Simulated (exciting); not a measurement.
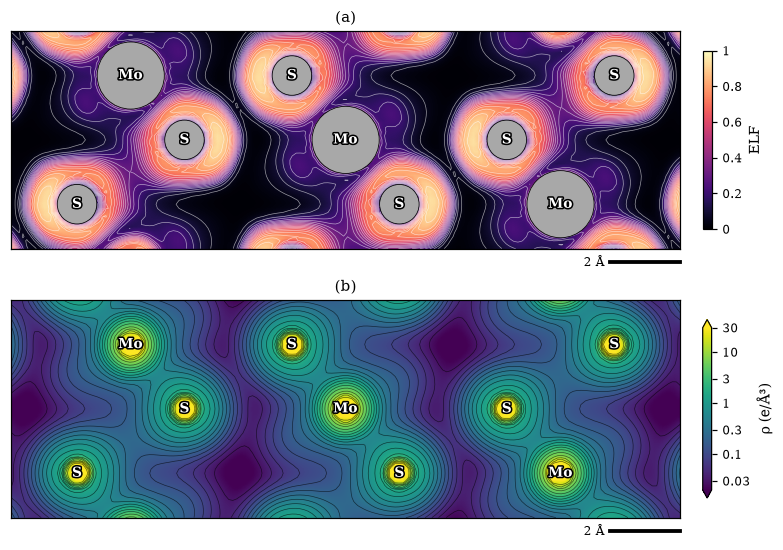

Figure. MoS$_{2}$. (a) ELF; (b) total electron density on the (110) plane of the conventional cell. Grey discs cover the atomic cores in the ELF map.

Space group R-3m; not relaxed (largest force 0.7 eV/Å).

All numbers below come from Kohn-Sham DFT of a periodic cell, PBEsol, all-electron LAPW+lo, shipped species files (exciting).

The calculation treats all electrons.

### What do the fields say about this system?

- The section cuts through Mo and S sites.
- Mo–S (2.39 Å): ρ is about 0.59 e/Å³ halfway; the ELF peaks at about 0.80 in the valence shell of S, 0.8 Å from its nucleus, and is about 0.40 at the midpoint.
- Between the atoms the lowest density in this plane is 0.01 e/Å³.

The PBEsol single point behind this (3 atoms in its input) needed 92 s of wall time on one thread of Intel Xeon Platinum 8488C (Sapphire Rapids). Launch command: `OMP_NUM_THREADS=1 exciting_smp`. The host was shared, so the time is rough.
